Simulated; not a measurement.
# CdSe: from ε₂ to the dielectric constant ε∞

Cadmoselite (CdSe), hexagonal, space group P6₃mc (No. 186), with a = 4.300 Å and c = 7.020 Å. The program computed the response with r²SCAN, for independent particles, on a mesh of 9 × 9 × 5 k-points with the bands interpolated in between, with Gaussian lines of 0.17 eV full width. The field points across the optic axis.

By the Kramers–Kronig relation, ε₂ at all energies fixes ε₁ at zero, which with the ions held still is ε∞.

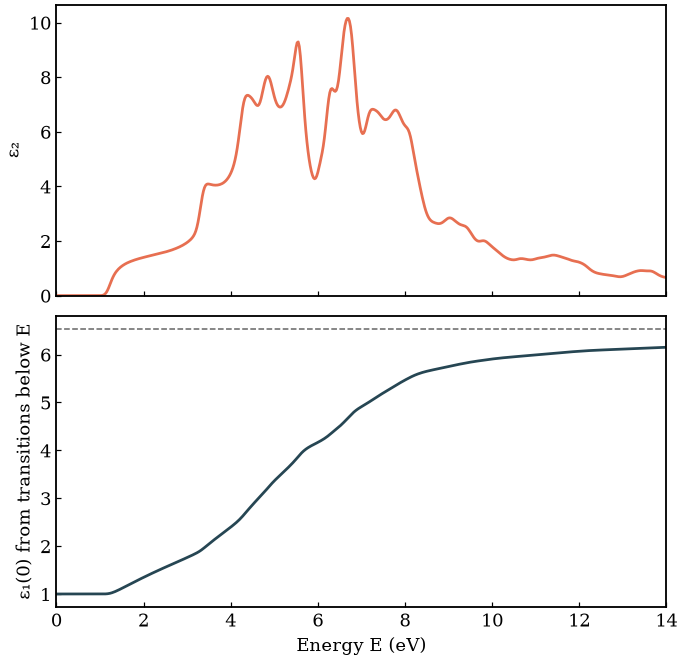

The lower curve adds up the transitions by ε₁(0) = 1 + (2/π) ∫ ε₂(E)/E dE, from zero to the energy on the axis. The dashed line marks where the run's own curve of ε₁ starts, 6.53. Half of what exceeds 1 is reached at 5.4 eV; transitions above 8 eV add 1.06. The integral ends at 6.15, so a small part comes from transitions beyond the plot. Weighted with E instead of 1/E, the same integral counts electrons: up to 14 eV it comes to 7.6 electrons for each CdSe.

Local fields, left out here, as a rule lower ε∞. Excitons are missing, so measured absorption is stronger near its onset. Since r²SCAN tends to underestimate gaps, a measured ε∞ is probably lower.

Run time: 2.2 min on 4 threads of Arm Neoverse V1, shared host (SCF, optical response and bands, r2SCAN, CdSe, 4 atoms, k-mesh 6×6×3, cutoff 500 eV, dense mesh 9×9×5).
